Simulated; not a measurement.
# Polarisability and absorbance of two-dimensional HfSeS (model structure), part 2 of 2

Wanted: the polarisability per area and the absorbance of a HfSeS (model structure) sheet. The cell was made here by substitution or stacking, whether or not such a phase is known.

DFT, PBE, plane-wave PAW, default files, scalar-relativistic, independent-particle optical response without local fields.

So far: The structure; Relaxation.

**3. Ground state and bands**

The self-consistent density comes first; it also tells whether there is a gap, which decides the occupations and the need for a Drude term.

This step: DFT, PBE, plane-wave PAW, default files, scalar-relativistic, ground state.

Input file input.yaml:

```yaml
crystal:
  lattice:
    - [3.7113221297, 2.9e-09, 0.0]
    - [-5.5669831971, 3.2140992417, 0.0]
    - [0.0, 0.0, 29.7945759563]
  atoms:
    - { symbol: Hf, position: [0.0, 0.0, 0.3148446795] }
    - { symbol: Se, position: [0.0, 0.6666666667, 0.3694699376] }
    - { symbol: S, position: [0.0, 0.3333333333, 0.2681721623] }
  periodic: [true, true, false]
kpoints:
  mp_grid: { grid: [12, 12, 1] }
  band_path:
    path:
      - [0.0, 0.0, 0.0]
      - [0.5, -0.5, 0.0]
      - [0.33333333, 0.0, 0.0]
      - [0.0, 0.0, 0.0]
    npoints: 20
scf:
  occupations: { method: fermi_dirac, width: 0.05 }
  n_extra_bands: 7
hamiltonian:
  xc: pbe
  pseudopotentials: { kind: paw }
output:
  forces: true
  stress: true
  populations: true
  write_bands: true
  write_density: true
  write_potential: true
  elf: true
  volumetric_format: npy
```

Command:

```
$ dft run input.yaml --threads 4 --pin off --max-ram 8192MiB --backend cpu --events-out ev --progress --plain --runs-dir out
```

Numbers of over 12 decimals in the logs are rounded to 6 here.

The log of the run:

```text
[...]
Crystal: 3 atoms, lattice volume = 355.406 Å³
Basis set: ecut = 420 eV, 6987 PW (Γ), exchange–correlation on 50×90×400 points (8 copies of the dense FFT grid, shifted against one another)
Bands: 31, of which v1, the nominal top of the filled ones, is band 24 counted from 1 (23 counted from 0)
Symmetry: 6 space group operations
[...]
k-points: 19 of 144 (time reversal used)
[...]
SCF iter   1: F=—  HF=-22096.869928 eV  |F-HF|=—  |Δ(HF+E_count)|=         —  Δρ=9.86e-4  dr2=2.65e-2  ethr=1.77e-3  ⟨swp⟩=12.1  Hψ=3748  notcnv=0  defer=6
[...]
SCF iter   8: F=-22096.870256 eV  HF=-22096.870256 eV  |F-HF|=2.84e-8  |Δ(HF+E_count)|=   9.04e-8  Δρ=2.29e-6  dr2=2.12e-8  ethr=2.08e-10  ⟨swp⟩=26.9  Hψ=6296  notcnv=0
SCF 1 converged in 8 iterations: F = -22096.870256 eV  dr2 = 2.12e-8
[...]
NSCF: frozen V_eff on 61 k-points
WARN: The input density's exchange-correlation potential varies sharply where the density is thin. Do not read a vacuum level from v_tot or v_xc, or from such a field of the output density. On a cell that repeats whose density bears no net charge and no dipole along the vacuum's axis use v_es (v_loc + v_h of the components); under efield.dipole_correction with no amplitude use v_es + v_field, which holds any external [...]
SCF converged after 8 iterations
Free energy (F): -22096.870256 eV
[...]
Internal energy: -22096.870245 eV  (E = F + TS)
E sigma→0 (E₀):  -22096.870250 eV
Entropy (-TS):   -0.000011 eV (-0.004 meV/atom)
Fermi energy:    -5.408512 eV
[...]
--- Forces (eV/Å), atoms counted from 1 ---
  atom   1  Hf    -0.00000000     0.00000000     0.00023264
  atom   2  Se     0.00000000     0.00000000    -0.00007797
  atom   3  S     -0.00000000     0.00000000    -0.00015386
  max |Σ_I F_I| component: 8.13e-7 eV/Å
--- 2D stress c σ (N/m, compression-positive) ---
       -0.002783      -0.000000       0.000000
       -0.000000      -0.002783      -0.000000
        0.000000       0.000000       0.000000
  P = ½ c Tr σ = -0.0028 N/m
--- Band table (eV; the first three rows and the last of 19) ---
  k-point 0: bands = [... 20 lower, -8.6396, -6.9727, -5.8013, -5.8013, -4.1751, -4.1751, -3.5574, -1.2485, ... 3 higher]
  k-point 1: bands = [... 20 lower, -8.6064, -6.8280, -6.3549, -6.0207, -4.1469, -3.9135, -3.3611, -1.1520, ... 3 higher]
  k-point 2: bands = [... 20 lower, -8.5277, -7.4321, -6.5733, -6.4111, -4.3140, -3.4150, -3.0030, -1.5078, ... 3 higher]
  k-point 18: bands = [... 20 lower, -9.2806, -8.0111, -7.9119, -7.8179, -3.4738, -2.8864, -2.6086, -0.6328, ... 3 higher]
  the weakly bound empty levels are not read free of the cell's end (no_gap_told)
--- Löwdin populations: 3 sites ---
  site symbol       q [e]
     0     Hf     25.2428
     1     Se     16.2776
     2      S      6.3324
  spilling = 0.003066 (of n_electrons = 48.000000)
```

Elapsed: 14 s, on 4 threads of Arm Neoverse V2, shared host; peak memory 0.92 GiB.

Read-outs, printed or worked out from the files:

| Property | Result |
| --- | --- |
| free energy | -22096.8703 eV |
| Fermi energy | -5.409 eV |
| gap by band count | 0.8382 eV |
| electrons | 48 |
| symmetry operations | 6 |
| gap on the path | 0.8382 eV |
| least direct gap on the path | 1.626 eV |

There is a gap, 0.84 eV on the path, so no carriers' term is needed.

Electronic bands along the path, in eV, zero at the Fermi level; v1 is the highest filled band, c1 the lowest empty one:

```csv
point,v4,v3,v2,v1,c1,c2,c3,c4
Γ,-3.23,-1.56,-0.39,-0.39,1.23,1.23,1.85,4.16
M,-3.09,-2.96,-1.96,-1.51,0.45,3.10,3.16,5.10
K,-3.87,-2.60,-2.50,-2.41,1.94,2.52,2.80,4.78
Γ,-3.23,-1.56,-0.39,-0.39,1.23,1.23,1.85,4.16
```

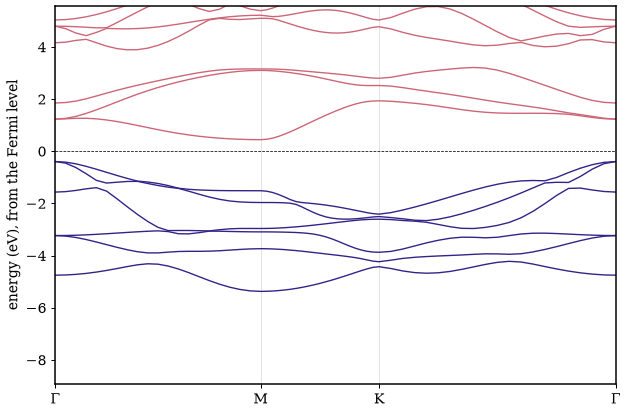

Electronic bands along the path; lines of filled and empty bands in two colours.

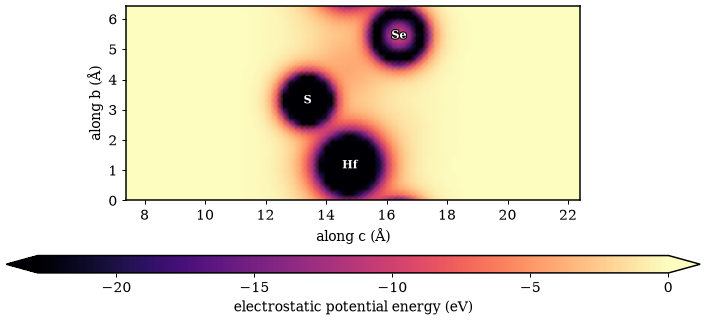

Electrostatic potential energy in the cb plane at fractional x = 0.000, with atoms of Hf and Se and S within 0.2 Å of it. With pseudopotentials it is smooth inside the atoms' cores, unlike the true potential. The map starts off the cell's origin, so that atoms lie inside it. The far vacuum is left out of the map.

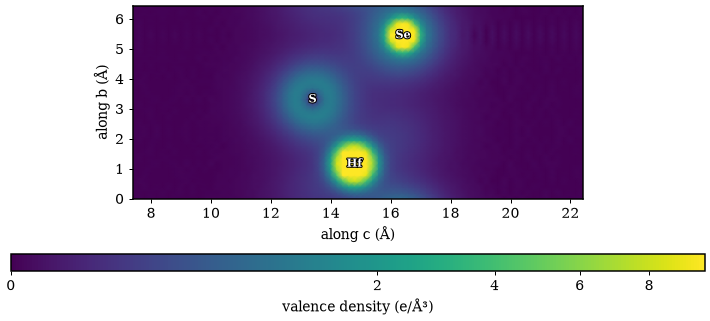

Valence density in the cb plane at fractional x = 0.000, with atoms of Hf and Se and S within 0.2 Å of it. It is the smooth field of the valence electrons, not physical close to the nuclei. The map starts off the cell's origin, so that atoms lie inside it. The colour scale is stretched toward low values. The far vacuum is left out of the map.

**4. Spectrum**

The spectrum is a sum over vertical transitions between filled and empty bands at the fixed density, so many empty bands are needed.

This step: DFT, PBE, plane-wave PAW, default files, scalar-relativistic, independent-particle optical response without local fields.

input.yaml, the sections that differ from step 3:

```yaml
kpoints:
  mp_grid: { grid: [12, 12, 1] }
scf:
  occupations: { method: fixed }
output:
  optics:
    e_range: [0, 15]
    de: 0.05
    sigma: 0.1
    nscf_kmesh: { grid: [30, 30, 1] }
    bands: { spectra_wanted_up_to: 15 }
# crystal, hamiltonian: as in step 3
```

The log of the run:

```text
[...]
Crystal: 3 atoms, lattice volume = 355.406 Å³
Basis set: ecut = 420 eV, 6987 PW (Γ)
Bands: 29, of which v1, the nominal top of the filled ones, is band 24 counted from 1 (23 counted from 0)
Symmetry: 6 space group operations
[...]
k-points: 19 of 144 (time reversal used)
[...]
SCF iter   1: F=—  HF=-22096.869586 eV  |F-HF|=—  |Δ(HF+E_count)|=         —  Δρ=9.55e-4  dr2=2.46e-2  ethr=1.77e-3  ⟨swp⟩=6.8  Hψ=2484  notcnv=0  defer=52
[...]
SCF iter  12: F=-22096.870298 eV  HF=-22096.870298 eV  |F-HF|=2.11e-10  |Δ(HF+E_count)|=  4.37e-11  Δρ=2.23e-8  dr2=5.75e-12  ethr=1.00e-12  ⟨swp⟩=2.4  Hψ=1620  notcnv=0
SCF 1 converged in 12 iterations: F = -22096.870298 eV  dr2 = 5.75e-12
[...]
output.optics: what the bands over the 84 summed would add to eps1, eps2 and the energy-loss function is held between a lower and an upper bound (6 Lanczos steps). eps1, eps2 and their loss function (loss_summed_bands) are given on every row as the summed bands alone make them. Along an axis, on a row where the two bounds hold the loss function to about 1 % of the greater of itself and 0.5 % of |1/eps|, its cell (loss_completed) is given, with the completed eps1 and eps2 that it is formed of (a cell that is left empty reads nan in the table and null in the record). The two bounds hold it so along every axis on all 301 rows up to 15.000 eV. [rest of the remark cut]
SCF converged after 12 iterations
Free energy (F): -22096.870298 eV
[...]
Internal energy: -22096.870298 eV  (E = F + TS)
E sigma→0 (E₀):  -22096.870298 eV
Fermi energy:    -5.801282 eV
[...]
--- Band table (eV; the first three rows and the last of 19) ---
  k-point 0: bands = [... 20 lower, -8.6396, -6.9728, -5.8013, -5.8013, -4.1751, -4.1751, -3.5574, -1.2474, ... 1 higher]
  k-point 1: bands = [... 20 lower, -8.6064, -6.8280, -6.3549, -6.0207, -4.1469, -3.9135, -3.3610, -1.1518, ... 1 higher]
  k-point 2: bands = [... 20 lower, -8.5277, -7.4321, -6.5733, -6.4111, -4.3140, -3.4150, -3.0030, -1.5076, ... 1 higher]
  k-point 18: bands = [... 20 lower, -9.2806, -8.0111, -7.9119, -7.8179, -3.4738, -2.8864, -2.6086, -0.6328, ... 1 higher]
```

Elapsed: 3.4 min, on 4 threads; peak memory 3.1 GiB.

Numbers from this step:

- static polarisability along x: 5.692 Å
- onset (0.5 % absorbance, or the direct gap if higher): 1.626 eV
- strongest absorbance peak: 2.132 eV
- peak absorbance: 21.46 %
- least direct gap on the mesh: 1.626 eV
- bands summed: 84
- spectra valid up to: 21.08 eV
- program's estimate of the k-sum error in Im epsilon: 0.86 %
- electrons in the f-sum: 22.45

The absorbance of the free sheet, E ∥ x or y has structure finer than the step of the table below, so its rows give means over 1 eV, whole bins alone (the curve runs from 0 to 15 eV). Peaks (eV: height): 2.1: 21.3, 5.1: 17.0, 6.2: 17.9, 6.6: 15.7, 12.1: 8.56.

Table of absorbance of the free sheet, E ∥ x or y by photon energy; means over each step:

```csv
photon energy (eV),"absorbance of the free sheet, E ∥ x or y (%)"
1,0.00422
2,10.3
3,4.34
4,4.92
5,11.5
6,14.5
7,12.6
8,10.3
9,9.72
10,8.50
11,6.34
12,7.71
13,7.11
14,5.76
```

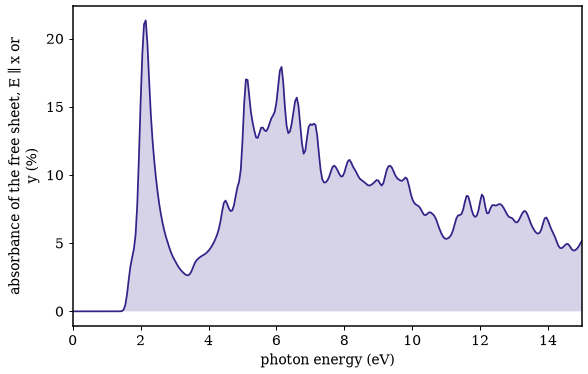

Absorbance of the free sheet, E ∥ x or y, plotted against photon energy.

The Im polarisability per area, E ∥ x or y has structure finer than the step of the table below, so its rows give means over 1 eV, whole bins alone (the curve runs from 0 to 15 eV). Peaks (eV: height): 2.1: 20.4, 5.1: 6.39.

Im polarisability per area, E ∥ x or y against photon energy; means over each step:

```csv
photon energy (eV),"Im polarisability per area, E ∥ x or y (Å)"
1,0.00448
2,9.13
3,2.51
4,2.01
5,4.13
6,4.49
7,3.29
8,2.27
9,1.89
10,1.47
11,0.969
12,1.10
13,0.929
14,0.689
```

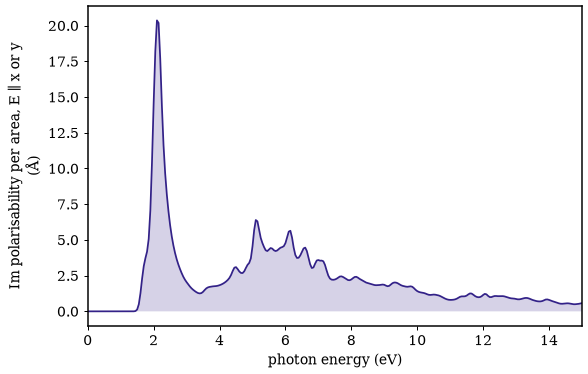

Im polarisability per area, E ∥ x or y, plotted against photon energy.

Re polarisability per area, E ∥ x or y against photon energy:

```csv
photon energy (eV),"Re polarisability per area, E ∥ x or y (Å)"
0,5.69
2,15.2
4,2.40
6,0.987
8,-0.805
10,-1.33
12,-0.638
14,-0.933
```

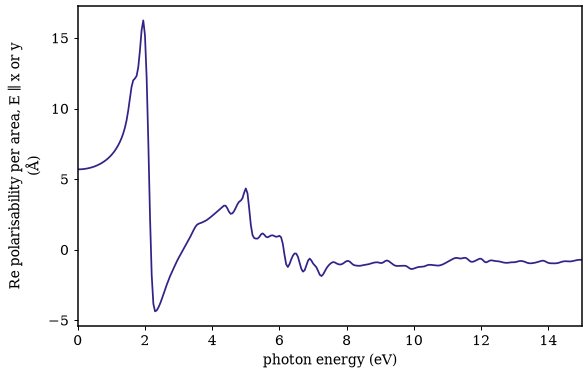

Re polarisability per area, E ∥ x or y, plotted against photon energy.

**5. Static response with local fields**

A static field by perturbation theory: the induced potential is included, and the Born charges come with it.

This step: DFT, PBE, plane-wave PAW, default files, scalar-relativistic, static field response by perturbation theory with local fields.

input.yaml: that of step 4 with these lines changed.

```diff
@@ -17,8 +17,2 @@
   pseudopotentials: { kind: paw }
-output:
-  optics:
-    e_range: [0, 15]
-    de: 0.05
-    sigma: 0.1
-    nscf_kmesh: { grid: [30, 30, 1] }
-    bands: { spectra_wanted_up_to: 15 }
+dielectric: {}
```

The log of the run:

```text
[...]
Crystal: 3 atoms, lattice volume = 355.406 Å³
Basis set: ecut = 420 eV, 6987 PW (Γ), exchange–correlation on 50×150×400 points (8 copies of the dense FFT grid, shifted against one another)
Bands: 29, of which v1, the nominal top of the filled ones, is band 24 counted from 1 (23 counted from 0)
Symmetry: 6 space group operations
k-points: 43 of 144 (irreducible under 2 space group operations, time reversal used)
[...]
SCF iter   1: F=—  HF=-22096.869678 eV  |F-HF|=—  |Δ(HF+E_count)|=         —  Δρ=9.57e-4  dr2=2.47e-2  ethr=1.77e-3  ⟨swp⟩=6.8  Hψ=5660  notcnv=0  defer=117
[...]
SCF iter  11: F=-22096.870255 eV  HF=-22096.870255 eV  |F-HF|=4.73e-11  |Δ(HF+E_count)|=   1.22e-9  Δρ=5.62e-8  dr2=8.91e-11  ethr=1.00e-12  ⟨swp⟩=3.0  Hψ=3216  notcnv=0
SCF 1 converged in 11 iterations: F = -22096.870255 eV  dr2 = 8.91e-11
[...]
DFPT response loops at Γ: preconditioner auto → none (the input reference at scf.mixing.eps_inf says where Resta's filter doesn't serve); β = 0.50; Broyden in place of MSR1
── the response to a field inside a basis, on 14×12×1 k-points: an SCF that follows is theirs, and a resumed run solves both again ──
Bands: 25, of which v1, the nominal top of the filled ones, is band 24 counted from 1 (23 counted from 0)
k-points: 84 of 168 (irreducible under 1 space group operation, time reversal used)
[...]
Eigensolver: Dense (84 Hₖ)
SCF iter   1: F=—  HF=-22096.861134 eV  |F-HF|=—  |Δ(HF+E_count)|=         —  Δρ=6.97e-5  dr2=3.87e-6  ethr=1.00e-1
[...]
SCF iter   5: F=-22096.861138 eV  HF=-22096.861138 eV  |F-HF|=1.90e-8  |Δ(HF+E_count)|=   3.17e-8  Δρ=1.49e-6  dr2=2.61e-8  ethr=9.72e-10
SCF 1 converged in 5 iterations: F = -22096.861138 eV  dr2 = 2.61e-8
[...]
SCF converged after 11 iterations
Free energy (F): -22096.870255 eV
[...]
Internal energy: -22096.870255 eV  (E = F + TS)
E sigma→0 (E₀):  -22096.870255 eV
Fermi energy:    -5.801375 eV
[...]
--- Band table (eV; the first three rows and the last of 43) ---
  k-point 0: bands = [... 20 lower, -8.6397, -6.9729, -5.8014, -5.8014, -4.1752, -4.1752, -3.5575, -1.2489, ... 1 higher]
  k-point 1: bands = [... 20 lower, -8.6065, -6.8281, -6.3550, -6.0208, -4.1470, -3.9136, -3.3612, -1.1522, ... 1 higher]
  k-point 2: bands = [... 20 lower, -8.5278, -7.4322, -6.5734, -6.4112, -4.3141, -3.4151, -3.0031, -1.5079, ... 1 higher]
  k-point 42: bands = [... 20 lower, -8.8206, -8.2140, -8.0134, -7.2948, -3.6783, -3.1654, -2.2997, -1.1132, ... 1 higher]
--- Dielectric response (ions clamped): 3 representative field directions + reference, inside a basis on a mesh of 168 k-points (Σ response iterations 18) ---
  ε∞ (high-frequency dielectric tensor):
        3.260829    -0.000000     0.000000
       -0.000000     3.260829     0.000000
        0.000000     0.000000     1.165627
  α∞ (the layer's polarisability for a field applied outside it; Å, Gaussian; ε∞ is over the cell's 29.795 Å):
        5.360373    -0.000000     0.000000
       -0.000000     5.360373     0.000000
        0.000000     0.000000     0.392697
  Born effective charges Z* (e; rows j = field, columns β = displacement):
    site 0:
         6.95615   -0.00000    0.00000
        -0.00000    6.95615    0.00000
        -0.00000    0.00000    0.35775
    site 1:
        -3.35061    0.00000   -0.00000
         0.00000   -3.35061   -0.00000
         0.00000   -0.00000   -0.14642
    site 2:
        -3.60554    0.00000   -0.00000
         0.00000   -3.60554   -0.00000
         0.00000    0.00000   -0.21133
  Z* charge neutrality: 8.092e-4 e pre-enforcement
  solved inside a basis spanned on kpoints, on 14×12×1 k-points, its susceptibility summed on 16×12×1: ε∞ is read to err by 1.1e-2, Z* by 2.7e-2 e (field_mesh: kpoints solves on kpoints); Z* is corrected for what the basis lacks
```

Wall time 2.1 min (4 threads); peak memory 2.5 GiB; 8.1 min of CPU time.

Read-outs, printed or worked out from the files:

| Property | Result |
| --- | --- |
| static polarisability along x | 5.360 Å |

Polarisability per area with local fields (Å):

```
5.36 0.00 0.00
0.00 5.36 0.00
0.00 0.00 0.39
```

Diagonal elements. Born, by row:

```csv
atom,Z*xx (e),Z*yy (e),Z*zz (e)
Hf1,6.956,6.956,0.358
Se2,-3.351,-3.351,-0.146
S3,-3.606,-3.606,-0.211
```

The principal values of the polarisability per area with local fields are 0.39, 5.36 and 5.36 Å.

**6. What came out**

```
gap on the path                                                   : 0.838 eV
least direct gap on the path                                      : 1.63 eV
static polarisability along x                                     : 5.69 Å
onset (0.5 % absorbance, or the direct gap if higher)             : 1.63 eV
strongest absorbance peak                                         : 2.13 eV
peak absorbance                                                   : 21.5 %
static polarisability along x (static response with local fields) : 5.36 Å
```

In words: At this level (PBE, independent particles) the HfSeS sheet has a static in-plane polarisability of 5.69 Å (5.36 Å with local fields) and absorbs 16.9 % of green light at normal incidence. The gap is indirect (0.84 eV), so absorption without phonons can begin only at the direct gap of 1.63 eV. Lines 0.1 eV wide carry a tail of absorption under the direct gap, past the threshold already at 1.55 eV. In the base run the highest peak of the absorbance is 21.5 % of normally incident light, at 2.13 eV (E ∥ x, up to 15 eV). With local fields and the functional's kernel the static response is 5.36 against 5.69 for independent particles (-6 %). In the base spectrum excitons and phonon-assisted transitions are missing, and so are local fields; PBE gaps are as a rule too small, which pulls the onset down and the polarisability up. In the base run ε includes the program's bounded estimate of what the bands above those summed add. Spin-orbit coupling is left out although heavy atoms are present. In the base run the cell is 29.8 Å high, and the in-plane polarisability is (ε − 1) times that height over 4π; a run in another cell uses its own height. Besides steps told in other documents, this task had 1 step that ran out of time; those not told in a step above aren't shown.

[Logs are printed without paths, hosts, clocks, repeated set-up lines and the standing remarks that a program may print on its own settings, such as how far it seeks lower states.]

[Hosts, paths, dates, database ids (printed as entryN), source tags and the programs' standing remarks are cut or masked in the printed files.]
